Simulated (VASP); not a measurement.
# BiClO: zone-centre modes as displacements

BiClO, tetragonal, space group P4/nmm (No. 129). The arrows show how the atoms move in two of the vibrations at the zone centre; half a period later all arrows turn round. Modes computed with LDA in VASP (6 × 6 × 4 k-points), at the computed lattice constants.

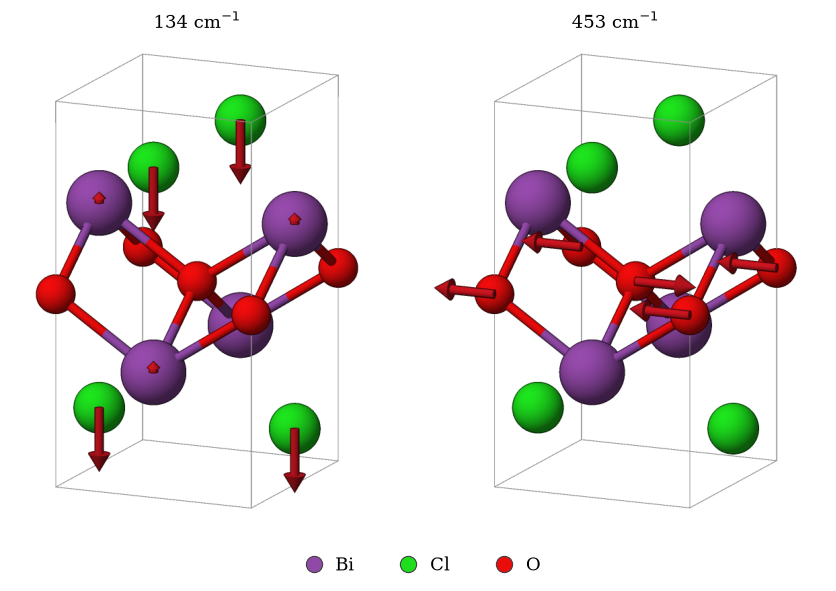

- The mode at 134 cm⁻¹: Cl has 84 % of the kinetic energy.
- The mode at 453 cm⁻¹ is twofold, so the motion can also point elsewhere; in it O has 100 % of the kinetic energy.

Run time: 4.9 min on 8 MPI ranks of Intel Xeon Platinum 8488C (Sapphire Rapids), shared host (VASP, finite displacements, LDA, BiClO, 6 atoms, k-mesh 6×6×4, cutoff 520 eV).
